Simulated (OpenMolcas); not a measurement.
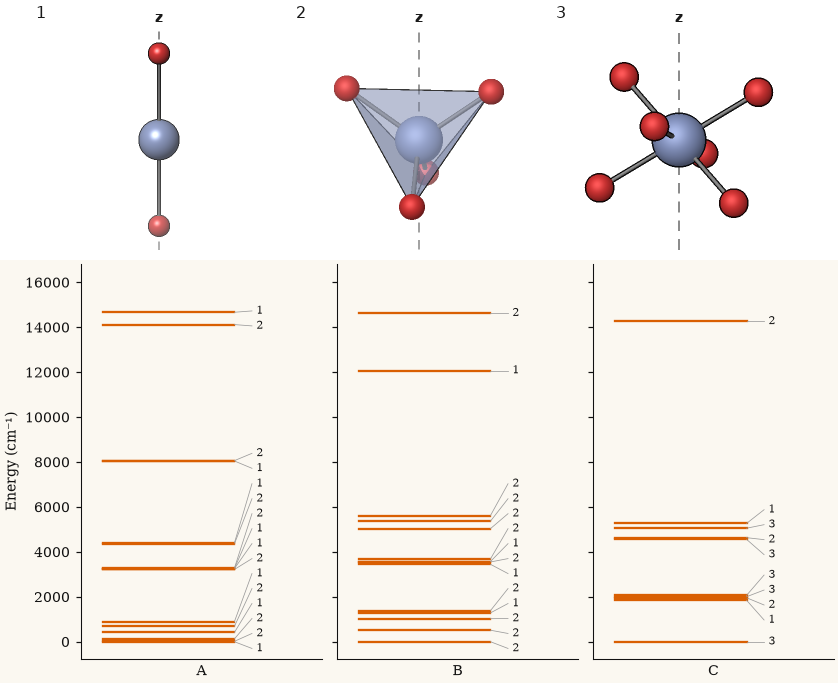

Cr⁴⁺ (3d²) among point charges in three arrangements (top) and its lowest levels in each (bottom, numbers are degeneracies). Level of the calculation: state-averaged SS-CASPT2, IPEA shift 0.25, imaginary shift 0.1 hartree, closed shells 3s 3p correlated, active space 2 electrons in the shell 3d, basis ANO-RCC-VDZP, DKH2 scalar Hamiltonian, spin-orbit coupling by RASSI with atomic mean-field integrals (OpenMolcas).

(1) 2 point charges of −3 e at 2.21 Å, arranged as: linear (D∞h)
(2) 4 point charges of −3 e at 1.85 Å, arranged as: tetrahedron (Td)
(3) 6 point charges of −1.1 e at 1.68 Å, arranged as: trigonal antiprism (D3d), axial distortion 1.12

> Match the level schemes to the arrangements.

A is (3). The ground level is A₁, non-degenerate, 100 % from states of spin multiplicity 3. The next level lies at 17 cm⁻¹ (E). B is (1). The ground level is doubly degenerate, 100 % from states of spin multiplicity 3. Its principal g values are 0.00, 0.00 and 2.00, easy-axis. The next level lies at 512 cm⁻¹. C is (2). The ground level is T₂, 3-fold degenerate, 100 % from states of spin multiplicity 3. The next level lies at 1,850 cm⁻¹ (A₂).

Note: point charges lack covalency, field too small at true ligand charges.

Cost: 3 timed runs behind this needed 1.9 to 2.3 s of wall time each, on one thread of Arm Neoverse V1. Launch command: `OMP_NUM_THREADS=1 MOLCAS_MEM=1689 MOLCAS_PROJECT=a pymolcas a.inp > a.log`. The hosts were shared, so the times are rough.
